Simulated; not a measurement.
# AlGeH4NO: a spread of methods and bases

Aim: run AlGeH4NO under a spread of inputs, and see what each costs and gives.

The runs use an electronic-structure code, Gaussian basis; the settings change from run to run.

## Step 1: The molecule

An earlier PBE0-D4 in a triple-zeta def2 set relaxation fixed the geometry.

SMILES `[NH2][GeH]1[O][AlH]1`, 8 atoms, charge 0, spin multiplicity 1.

Atoms are counted from 1 here; the program's logs count them from 0.

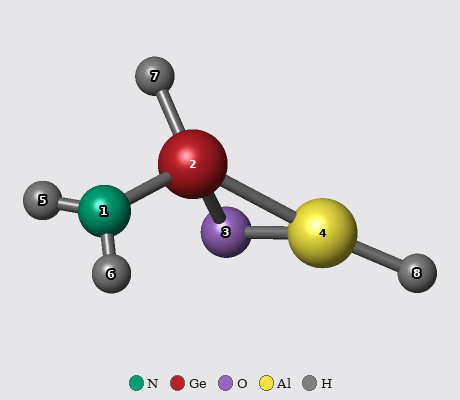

The geometry (nitrogen teal, germanium red, oxygen purple, aluminium yellow, hydrogen grey); atoms are numbered from 1 in the order of the file.

## Step 2: r2SCAN/6-31G*

This run has density fitting with def2-universal-jkfit, finite nuclei, D3(BJ) dispersion.

in.yaml reads:

```yaml
crystal:
  periodic: [false, false, false]
  atoms:
    - {symbol: N, position_ang: [-1.000748, 1.330370, 0.514385]}
    - {symbol: Ge, position_ang: [0.239122, 0.000125, 0.626907]}
    - {symbol: O, position_ang: [1.177500, -0.346031, -0.983534]}
    - {symbol: Al, position_ang: [0.431458, -1.856935, -0.769096]}
    - {symbol: H, position_ang: [-0.662575, 2.276388, 0.611946]}
    - {symbol: H, position_ang: [-1.682092, 1.271156, -0.226148]}
    - {symbol: H, position_ang: [1.237879, 0.511870, 1.685381]}
    - {symbol: H, position_ang: [0.351655, -3.244141, -1.515641]}
basis:
  gaussian: {orbitals: "6-31G*", fitting: {mean_field: def2-universal-jkfit}, nuclear_model: gaussian}
hamiltonian: {xc: {name: r2SCAN}, dispersion: d3bj}
output: {forces: true}
```

Launch:

```bash
dft run in.yaml --threads 2 --pin off --events-out ev --progress --plain --max-ram 4352MiB
```

Standard output:

```text
Warning: the engine holds no damping parameters fitted to this dispersion correction and functional, so the run takes those fitted to r2scan beside the three-body term, which d3bj leaves out (hamiltonian.dispersion, under Limitations)
Functional definition: r2SCAN
  name "r2SCAN"
  cite "Furness, Kaplan, Ning, Perdew & Sun, J. Phys. Chem. Lett. 11, 8208 (2020) doi:10.1021/acs.jpclett.0c02405"
  cite "Furness, Kaplan, Ning, Perdew & Sun, J. Phys. Chem. Lett. 11, 9248 (2020) doi:10.1021/acs.jpclett.0c03077"
  parent r2scan
  parameter k0 = 0.174
  parameter k1 = 0.065
  parameter a1 = 4.9479
  exchange = r2scan_x(k0 = k0, k1 = k1, a1 = a1)
  correlation = r2scan_c
620 factors; integrals over basis functions are off by at most 8.6e-2 eV
mean field evaluation 1: about -66693.1990 eV, gradient 8.3e1 eV
mean field evaluation 2: about -66539.5844 eV, gradient 2.2e2 eV
mean field evaluation 4: about -66703.9457 eV, gradient 3.6e1 eV
mean field evaluation 8: about -66706.5354 eV, gradient 3.3e-1 eV
mean field evaluation 16: about -66706.5389 eV, gradient 3.3e-5 eV
mean field -66706.53886358 eV, -2451.4200879205 hartree, gradient 3.3e-5 eV, S^2 0.000000; 0 other end points of the search recorded, 0 dependent functions left out
the calculation of the forces begins
reference -66706.53887779 eV, -2451.4200884428 hartree; 32, 32 occupied and 60, 60 virtual orbitals, 620 factors
Total energy: -66706.57959475 eV, -2451.4215847636 hartree
Atom 0 at    -1.000748     1.330370     0.514385 Å, force    -0.066409    -0.057481     0.222524 eV/Å
Atom 1 at     0.239122     0.000125     0.626907 Å, force    -0.200279    -0.099122     0.301033 eV/Å
Atom 2 at     1.177500    -0.346031    -0.983534 Å, force     0.510252     0.443812    -0.437864 eV/Å
Atom 3 at     0.431458    -1.856935    -0.769096 Å, force    -0.286125    -0.435334     0.142875 eV/Å
Atom 4 at    -0.662575     2.276388     0.611946 Å, force     0.123024     0.225752     0.002251 eV/Å
Atom 5 at    -1.682092     1.271156    -0.226148 Å, force    -0.148886    -0.049684    -0.195738 eV/Å
Atom 6 at     1.237879     0.511870     1.685381 Å, force     0.057358     0.065311     0.041266 eV/Å
Atom 7 at     0.351655    -3.244141    -1.515641 Å, force     0.011066    -0.093255    -0.076348 eV/Å
Dipole moment:    -0.226773    -0.120510    -0.047221 e Å
```

It took 3.1 s on 2 threads of Arm Neoverse V1, shared host.

Largest force 0.806 eV/Å, dipole 1.25 D.

## Step 3: CAM-B3LYP/6-31G

Set apart from the defaults: charge -1, multiplicity 2, relativity set to none.

Edit in.yaml of step 2 so:

```diff
@@ -12,4 +12,5 @@
 basis:
-  gaussian: {orbitals: "6-31G*", fitting: {mean_field: def2-universal-jkfit}, nuclear_model: gaussian}
-hamiltonian: {xc: {name: r2SCAN}, dispersion: d3bj}
-output: {forces: true}
+  gaussian: {orbitals: 6-31G}
+total_charge: -1
+magnetization: {spin_polarized: true, initial_magnetization: 1}
+hamiltonian: {xc: {name: CAM-B3LYP}, pseudopotentials: {relativity: none}}
```

Launched as before.

Standard output:

```text
Functional definition: CAM-B3LYP
  name "CAM-B3LYP"
  cite "Yanai, Tew & Handy, Chem. Phys. Lett. 393, 51 (2004) doi:10.1016/j.cplett.2004.06.011"
  cite "Iikura, Tsuneda, Yanai & Hirao, J. Chem. Phys. 115, 3540 (2001) doi:10.1063/1.1383587"
  cite "Becke, Phys. Rev. A 38, 3098 (1988) doi:10.1103/PhysRevA.38.3098"
  cite "Lee, Yang & Parr, Phys. Rev. B 37, 785 (1988) doi:10.1103/PhysRevB.37.785"
  cite "Vosko, Wilk & Nusair, Can. J. Phys. 58, 1200 (1980) doi:10.1139/p80-159"
  parameter alpha = 0.19
  parameter beta = 0.46
  parameter omega = 0.33/bohr
  parameter ac = 0.81
  # Exact exchange under (alpha + beta erf(omega r))/r, Becke's under what is left of 1/r.
  exchange = (1 - alpha - beta)*b88_x + beta*b88_x_sr(omega) + alpha*exact_x + beta*exact_x_lr(omega)
  correlation = (1 - ac)*vwn5_c + ac*lyp_c
727 factors; integrals over basis functions are off by at most 3.8e-4 eV
284 factors; integrals over basis functions are off by at most 6.2e-6 eV
mean field evaluation 1: about -66703.6807 eV, gradient 3.0e1 eV
mean field evaluation 2: about -66697.7934 eV, gradient 5.1e1 eV
mean field evaluation 4: about -66707.4728 eV, gradient 2.3e0 eV
mean field evaluation 8: about -66707.6165 eV, gradient 5.3e-1 eV
mean field evaluation 16: about -66707.7420 eV, gradient 1.7e-1 eV
mean field evaluation 32: about -66707.7447 eV, gradient 6.7e-5 eV
mean field -66707.74466762 eV, -2451.4644004016 hartree, gradient 2.0e-5 eV, S^2 0.757689; 4 other end points of the search recorded, 0 dependent functions left out
reference -66707.74479287 eV, -2451.4644050044 hartree; 33, 32 occupied and 35, 36 virtual orbitals, 727 factors
Total energy: -66707.74479287 eV, -2451.4644050044 hartree
```

Wall time 7 s (2 threads of Arm Neoverse V1, shared host).

⟨S²⟩ 0.758.

## Step 4: r2SCAN0/def2-TZVPD

Options: charge -1, multiplicity 2, density fitting with cc-pVTZ-jkfit, a grid of angular degree 23.

Edit in.yaml of step 3 so:

```diff
@@ -12,5 +12,6 @@
 basis:
-  gaussian: {orbitals: 6-31G}
+  gaussian: {orbitals: def2-TZVPD, fitting: {mean_field: cc-pVTZ-jkfit}, final_grid: {core_spheres: 8, valence_spheres: 7, degree: 23}}
 total_charge: -1
 magnetization: {spin_polarized: true, initial_magnetization: 1}
-hamiltonian: {xc: {name: CAM-B3LYP}, pseudopotentials: {relativity: none}}
+hamiltonian: {xc: {name: r2SCAN0}}
+output: {forces: true}
```

Same command.

Standard output:

```text
Functional definition: r2SCAN0
  name "r2SCAN0"
  cite "Bursch, Neugebauer, Ehlert & Grimme, J. Chem. Phys. 156, 134105 (2022) doi:10.1063/5.0086040"
  cite "Furness, Kaplan, Ning, Perdew & Sun, J. Phys. Chem. Lett. 11, 8208 (2020) doi:10.1021/acs.jpclett.0c02405"
  cite "Furness, Kaplan, Ning, Perdew & Sun, J. Phys. Chem. Lett. 11, 9248 (2020) doi:10.1021/acs.jpclett.0c03077"
  parent r2scan
  parameter a = 0.25
  parameter k0 = 0.174
  parameter k1 = 0.065
  parameter a1 = 4.9479
  exchange = (1 - a)*r2scan_x(k0 = k0, k1 = k1, a1 = a1) + a*exact_x
  correlation = r2scan_c
606 factors; integrals over basis functions are off by at most 7.0e-1 eV
mean field evaluation 1: about -66711.9664 eV, gradient 3.4e1 eV
mean field evaluation 2: about -66703.7524 eV, gradient 5.8e1 eV
mean field evaluation 4: about -66716.1027 eV, gradient 2.9e0 eV
mean field evaluation 8: about -66716.1491 eV, gradient 2.0e-1 eV
mean field evaluation 16: about -66716.1526 eV, gradient 2.4e-3 eV
mean field evaluation 32: about -66716.1356 eV, gradient 1.2e0 eV
mean field -66716.15262834 eV, -2451.7733872590 hartree, gradient 1.9e-5 eV, S^2 0.767655; 4 other end points of the search recorded, 0 dependent functions left out
the calculation of the forces begins
reference -66716.15264996 eV, -2451.7733880534 hartree; 33, 32 occupied and 177, 178 virtual orbitals, 606 factors
Total energy: -66716.15264996 eV, -2451.7733880534 hartree
Atom 0 at    -1.000748     1.330370     0.514385 Å, force    -0.187077     0.781620     0.123083 eV/Å
Atom 1 at     0.239122     0.000125     0.626907 Å, force     0.234730    -1.404388    -0.520055 eV/Å
Atom 2 at     1.177500    -0.346031    -0.983534 Å, force     0.371589     1.309389     0.305654 eV/Å
Atom 3 at     0.431458    -1.856935    -0.769096 Å, force    -0.678912    -0.801012     0.082754 eV/Å
Atom 4 at    -0.662575     2.276388     0.611946 Å, force    -0.075437    -0.061334    -0.106352 eV/Å
Atom 5 at    -1.682092     1.271156    -0.226148 Å, force     0.186633    -0.117450     0.062673 eV/Å
Atom 6 at     1.237879     0.511870     1.685381 Å, force     0.081623     0.399688     0.027056 eV/Å
Atom 7 at     0.351655    -3.244141    -1.515641 Å, force     0.066851    -0.106513     0.025188 eV/Å
Dipole moment:    -0.095506     1.064120     0.468675 e Å
```

Run time: 25 s. Hardware: 2 threads of Arm Neoverse V1, shared host; peak memory 0.46 GiB.

Largest force 1.516 eV/Å, ⟨S²⟩ 0.768.

## Step 5: LC-wPBE/pcseg-2

This run has multiplicity 3, high accuracy.

Edit in.yaml of step 4 so:

```diff
@@ -12,6 +12,6 @@
 basis:
-  gaussian: {orbitals: def2-TZVPD, fitting: {mean_field: cc-pVTZ-jkfit}, final_grid: {core_spheres: 8, valence_spheres: 7, degree: 23}}
-total_charge: -1
-magnetization: {spin_polarized: true, initial_magnetization: 1}
-hamiltonian: {xc: {name: r2SCAN0}}
+  gaussian: {orbitals: pcseg-2}
+magnetization: {spin_polarized: true, initial_magnetization: 2}
+hamiltonian: {xc: {name: LC-wPBE}}
+accuracy: high
 output: {forces: true}
```

Launched as before.

Standard output:

```text
Functional definition: LC-wPBE
  name "LC-wPBE"
  cite "Vydrov & Scuseria, J. Chem. Phys. 125, 234109 (2006) doi:10.1063/1.2409292"
  cite "Heyd & Scuseria, J. Chem. Phys. 120, 7274 (2004) doi:10.1063/1.1668634"
  cite "Ernzerhof & Perdew, J. Chem. Phys. 109, 3313 (1998) doi:10.1063/1.476928"
  cite "Perdew, Burke & Ernzerhof, Phys. Rev. Lett. 77, 3865 (1996) doi:10.1103/PhysRevLett.77.3865"
  parent pbe
  parameter omega = 0.4/bohr
  exchange = pbe_x_sr(omega) + exact_x_lr(omega)
  correlation = pbe_c
3383 factors; integrals over basis functions are off by at most 1.3e-8 eV
700 factors; integrals over basis functions are off by at most 2.2e-8 eV
mean field evaluation 1: about -66693.1151 eV, gradient 5.8e1 eV
mean field evaluation 2: about -66678.2886 eV, gradient 8.5e1 eV
mean field evaluation 4: about -66705.8972 eV, gradient 6.3e0 eV
mean field evaluation 8: about -66706.1657 eV, gradient 3.1e-1 eV
mean field evaluation 16: about -66706.2374 eV, gradient 1.4e0 eV
mean field evaluation 32: about -66706.1933 eV, gradient 3.0e-1 eV
mean field -66706.26251698 eV, -2451.4099323701 hartree, gradient 2.5e-8 eV, S^2 2.012085; 2 other end points of the search recorded, 0 dependent functions left out
the calculation of the forces begins
reference -66706.26251698 eV, -2451.4099323701 hartree; 33, 31 occupied and 160, 162 virtual orbitals, 3383 factors
Total energy: -66706.26251698 eV, -2451.4099323701 hartree
Atom 0 at    -1.000748     1.330370     0.514385 Å, force     0.216204    -0.774877    -0.139334 eV/Å
Atom 1 at     0.239122     0.000125     0.626907 Å, force     0.984309     2.284964    -0.464837 eV/Å
Atom 2 at     1.177500    -0.346031    -0.983534 Å, force    -0.328531     1.005265     1.691506 eV/Å
Atom 3 at     0.431458    -1.856935    -0.769096 Å, force    -1.119720    -2.181630    -1.880146 eV/Å
Atom 4 at    -0.662575     2.276388     0.611946 Å, force     0.046693    -0.106557     0.244163 eV/Å
Atom 5 at    -1.682092     1.271156    -0.226148 Å, force     0.035960    -0.082877    -0.009787 eV/Å
Atom 6 at     1.237879     0.511870     1.685381 Å, force    -0.135601    -0.153143    -0.012577 eV/Å
Atom 7 at     0.351655    -3.244141    -1.515641 Å, force     0.300686     0.008854     0.571012 eV/Å
Dipole moment:    -0.151811     0.280151     0.402886 e Å
```

It took 54 s on 2 threads of Arm Neoverse V1, shared host; peak memory 1.3 GiB.

Largest force 3.090 eV/Å, dipole 2.47 D, ⟨S²⟩ 2.012.

## Step 6: B3LYP/def2-SVP

Set apart from the defaults: high accuracy, the search for lower states set to full.

Edit in.yaml of step 5 so:

```diff
@@ -12,6 +12,6 @@
 basis:
-  gaussian: {orbitals: pcseg-2}
-magnetization: {spin_polarized: true, initial_magnetization: 2}
-hamiltonian: {xc: {name: LC-wPBE}}
+  gaussian: {orbitals: def2-SVP}
+hamiltonian: {xc: {name: B3LYP}}
 accuracy: high
+scf: {lower_state_search: full}
 output: {forces: true}
```

Launched as before.

Standard output:

```text
Functional definition: B3LYP
  name "B3LYP"
  cite "Stephens, Devlin, Chabalowski & Frisch, J. Phys. Chem. 98, 11623 (1994) doi:10.1021/j100096a001"
  cite "Becke, Phys. Rev. A 38, 3098 (1988) doi:10.1103/PhysRevA.38.3098"
  cite "Lee, Yang & Parr, Phys. Rev. B 37, 785 (1988) doi:10.1103/PhysRevB.37.785"
  cite "Vosko, Wilk & Nusair, Can. J. Phys. 58, 1200 (1980) doi:10.1139/p80-159"
  parameter a0 = 0.2
  parameter ax = 0.72
  parameter ac = 0.81
  exchange = (1 - a0 - ax)*slater_x + ax*b88_x + a0*exact_x
  correlation = (1 - ac)*vwn_rpa_c + ac*lyp_c
2088 factors; integrals over basis functions are off by at most 4.8e-9 eV
mean field evaluation 1: about -66694.3205 eV, gradient 8.3e1 eV
mean field evaluation 2: about -66694.4353 eV, gradient 8.3e1 eV
mean field evaluation 4: about -66704.6573 eV, gradient 3.4e1 eV
mean field evaluation 8: about -66707.7412 eV, gradient 8.6e-1 eV
mean field evaluation 16: about -66707.7565 eV, gradient 4.3e-4 eV
mean field evaluation 32: about -66645.2505 eV, gradient 9.0e1 eV
mean field -66707.75654839 eV, -2451.4648370118 hartree, gradient 5.5e-8 eV, S^2 0.000000; 0 other end points of the search recorded, 0 dependent functions left out
the calculation of the forces begins
reference -66707.75658934 eV, -2451.4648385167 hartree; 32, 32 occupied and 66, 66 virtual orbitals, 2088 factors
Total energy: -66707.75658934 eV, -2451.4648385167 hartree
Atom 0 at    -1.000748     1.330370     0.514385 Å, force     0.029206    -0.173953     0.209250 eV/Å
Atom 1 at     0.239122     0.000125     0.626907 Å, force    -0.112549     0.009200     0.391023 eV/Å
Atom 2 at     1.177500    -0.346031    -0.983534 Å, force     0.375352     0.344992    -0.344134 eV/Å
Atom 3 at     0.431458    -1.856935    -0.769096 Å, force    -0.165089    -0.575030    -0.091542 eV/Å
Atom 4 at    -0.662575     2.276388     0.611946 Å, force     0.106732     0.380610     0.035824 eV/Å
Atom 5 at    -1.682092     1.271156    -0.226148 Å, force    -0.282570    -0.013013    -0.263227 eV/Å
Atom 6 at     1.237879     0.511870     1.685381 Å, force     0.055784     0.041122     0.062515 eV/Å
Atom 7 at     0.351655    -3.244141    -1.515641 Å, force    -0.006867    -0.013926     0.000291 eV/Å
Dipole moment:    -0.249758    -0.149818    -0.025955 e Å
```

It took 8.5 s on 2 threads of Arm Neoverse V1, shared host; peak memory 0.45 GiB.

Largest force 0.615 eV/Å, dipole 1.40 D.

## Step 7: revPBE0/cc-pVTZ-DK

Options: relativity set to scalar.

Edit in.yaml of step 6 so:

```diff
@@ -12,6 +12,3 @@
 basis:
-  gaussian: {orbitals: def2-SVP}
-hamiltonian: {xc: {name: B3LYP}}
-accuracy: high
-scf: {lower_state_search: full}
-output: {forces: true}
+  gaussian: {orbitals: cc-pVTZ-DK}
+hamiltonian: {xc: {name: revPBE0}, pseudopotentials: {relativity: scalar}}
```

The command is unchanged.

Standard output:

```text
Functional definition: revPBE0
  name "revPBE0"
  cite "Zhang & Yang, Phys. Rev. Lett. 80, 890 (1998) doi:10.1103/PhysRevLett.80.890"
  cite "Adamo & Barone, J. Chem. Phys. 110, 6158 (1999) doi:10.1063/1.478522"
  cite "Perdew, Burke & Ernzerhof, Phys. Rev. Lett. 77, 3865 (1996) doi:10.1103/PhysRevLett.77.3865"
  parameter a = 0.25
  parameter kappa = 1.245
  parameter beta = 0.06672455060314922
  exchange = (1 - a)*pbe_x(kappa = kappa, mu = beta*pi^2/3) + a*exact_x
  correlation = pbe_c(beta = beta)
1290 factors; their error is unknown
mean field evaluation 1: about -67307.3955 eV, gradient 8.4e1 eV
mean field evaluation 2: about -67192.6241 eV, gradient 2.1e2 eV
mean field evaluation 4: about -67318.7513 eV, gradient 2.8e1 eV
mean field evaluation 8: about -67320.1875 eV, gradient 1.5e-1 eV
mean field evaluation 16: about -67320.5013 eV, gradient 7.7e-5 eV
mean field -67320.50132862 eV, -2473.9827923520 hartree, gradient 8.4e-5 eV, S^2 0.000000; 0 other end points of the search recorded, 0 dependent functions left out
reference -67320.50137154 eV, -2473.9827939292 hartree; 32, 32 occupied and 161, 161 virtual orbitals, 1290 factors
Total energy: -67320.50137154 eV, -2473.9827939292 hartree
Relativity: scalar
```

Wall time 4.5 s (2 threads of Arm Neoverse V1, shared host).

## Step 8: BLYP/def2-mTZVPP

This run has unrestricted orbitals, a grid of angular degree 47, a point charge of -1.00 e beside it, relativity set to none, high accuracy, the search for lower states set to light.

Edit in.yaml of step 7 so:

```diff
@@ -12,3 +12,7 @@
 basis:
-  gaussian: {orbitals: cc-pVTZ-DK}
-hamiltonian: {xc: {name: revPBE0}, pseudopotentials: {relativity: scalar}}
+  gaussian: {orbitals: def2-mTZVPP, final_grid: {core_spheres: 20, valence_spheres: 16, degree: 47}, point_charges: [{charge: -1.00, position_ang: [6.094, 0.169, 0.314]}]}
+magnetization: {spin_polarized: true, initial_magnetization: 0}
+hamiltonian: {xc: {name: BLYP}, pseudopotentials: {relativity: none}}
+accuracy: high
+scf: {lower_state_search: light}
+output: {forces: true}
```

Launched as before.

Standard output:

```text
Functional definition: BLYP
  name "BLYP"
  cite "Becke, Phys. Rev. A 38, 3098 (1988) doi:10.1103/PhysRevA.38.3098"
  cite "Lee, Yang & Parr, Phys. Rev. B 37, 785 (1988) doi:10.1103/PhysRevB.37.785"
  parameter beta = 0.0042
  parameter a = 0.04918
  parameter b = 0.132
  parameter c = 0.2533
  parameter d = 0.349
  exchange = b88_x(beta = beta)
  correlation = lyp_c(a = a, b = b, c = c, d = d)
2503 factors; integrals over basis functions are off by at most 7.5e-9 eV
mean field evaluation 1: about -66700.1354 eV, gradient 7.6e1 eV
mean field evaluation 2: about -66480.7185 eV, gradient 1.7e2 eV
mean field evaluation 4: about -66716.9277 eV, gradient 3.1e1 eV
mean field evaluation 8: about -66720.3162 eV, gradient 4.8e-1 eV
mean field evaluation 16: about -66720.3141 eV, gradient 4.2e-4 eV
mean field -66720.31411834 eV, -2451.9263191959 hartree, gradient 1.6e-8 eV, S^2 0.000000; 0 other end points of the search recorded, 0 dependent functions left out
the calculation of the forces begins
reference -66720.31417359 eV, -2451.9263212263 hartree; 32, 32 occupied and 94, 94 virtual orbitals, 2503 factors
Total energy: -66720.31417359 eV, -2451.9263212263 hartree
Atom 0 at    -1.000748     1.330370     0.514385 Å, force    -0.636823     0.346258     0.241609 eV/Å
Atom 1 at     0.239122     0.000125     0.626907 Å, force     0.405375    -0.346686     0.826711 eV/Å
Atom 2 at     1.177500    -0.346031    -0.983534 Å, force     0.420052     0.448495    -0.744668 eV/Å
Atom 3 at     0.431458    -1.856935    -0.769096 Å, force    -0.102942    -0.813390    -0.064224 eV/Å
Atom 4 at    -0.662575     2.276388     0.611946 Å, force     0.136057     0.407699     0.010225 eV/Å
Atom 5 at    -1.682092     1.271156    -0.226148 Å, force    -0.261158     0.029981    -0.322091 eV/Å
Atom 6 at     1.237879     0.511870     1.685381 Å, force     0.052647     0.057714     0.102907 eV/Å
Atom 7 at     0.351655    -3.244141    -1.515641 Å, force    -0.035833    -0.107525    -0.083396 eV/Å
Dipole moment:    -0.008464    -0.132449     0.022582 e Å
```

Run time: 12 s. Hardware: 2 threads of Arm Neoverse V1, shared host.

Largest force 0.984 eV/Å, dipole 0.65 D, ⟨S²⟩ 0.000.

(Continued in part 2 of 2.)
